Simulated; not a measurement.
System: MnBr2 (model structure).

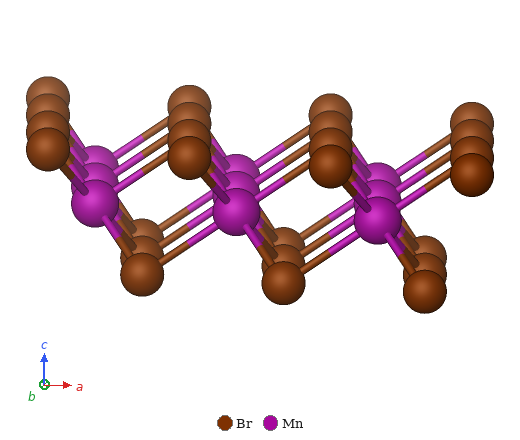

The structure (bromine brown, manganese purple). Bonds to atoms that aren't drawn are left out. 3×3×1 cells are drawn. Some periodic images of atoms are drawn too.

The cell holds 3 atoms: 2 Br and 1 Mn. Its edges and angles: a = 3.943 Å, b = 3.943 Å, c = 18.040 Å, α = 90.0°, β = 90.0°, γ = 120.0°. All I replaced by Br in a single layer of MnI2. Vacuum lies along c.

```xyz
3
Lattice="3.9428 0.0000 0.0000 -1.9714 3.4146 0.0000 0.0000 0.0000 18.0400" Properties=species:S:1:pos:R:3
Br    0.0000    0.0000   10.5413
Br    1.9714    1.1382    7.4987
Mn    0.0000    2.2764    9.0200
```

Computed with an electronic-structure code: DFT, PBE+U, plane-wave PAW, default files, scalar-relativistic, independent-particle optical response without local fields. Run with response mesh 15×15×1, line width 0.05 eV, cutoff 420 eV, Gaussian occupations, smearing width 0.02 eV, geometry relaxed, collinear spin, starting moments 0 0 4 μB. The run is spin-polarised. Values taken over the cell's volume include its vacuum. Excitons and phonon-assisted transitions are missing, and so are local fields.

**Question.** What does the calculation give for the absorbance of the free sheet against photon energy?

Light drives vertical transitions, so the absorption sets in only above the least direct gap, 3.69 eV, apart from the broadening. Distinct peaks of the absorbance of the free sheet, E ∥ x or y stand at 5.30, 6.15, 7.75 and 9.15 eV; the one at 6.15 eV is strongest. It passes 3 % of its top at 4.45 eV.

The absorbance of the free sheet, E ∥ x or y has structure finer than the step of the table below, so its rows give means over 1 eV, whole bins alone (the curve runs from 0 to 10 eV). Peaks (eV: height): 5.3: 13.2, 6.2: 22.1, 7.8: 14.4, 9.2: 12.2.

The absorbance of the free sheet, E ∥ x or y by photon energy; means over each step:

```
photon energy (eV)  absorbance of the free sheet, E ∥ x or y (%)
                 3                                             0
                 4                                         0.159
                 5                                          6.31
                 6                                          11.0
                 7                                          8.69
                 8                                          11.6
                 9                                          10.4
```

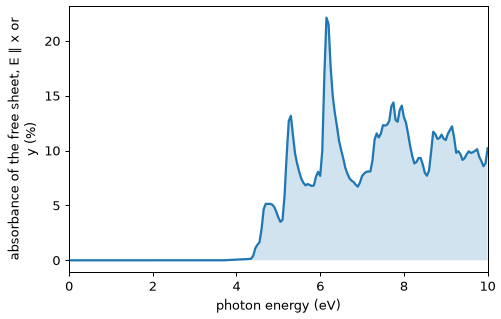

Absorbance of the free sheet, E ∥ x or y against photon energy.

The run (SCF and optical response, PBE+U, spin-polarised, MnBr2, 3 atoms, k-mesh 8×8×1, cutoff 420 eV, dense mesh 15×15×1) took 78 s on 4 threads of Intel Xeon Platinum 8259CL at 2.50GHz (Skylake/Cascade Lake), shared host.

[Logs are printed without paths, hosts, clocks, repeated set-up lines and the standing remarks that a program may print on its own settings, such as how far it seeks lower states.]

[Hosts, paths, dates, database ids (printed as entryN), source tags and the programs' standing remarks are cut or masked in the printed files.]
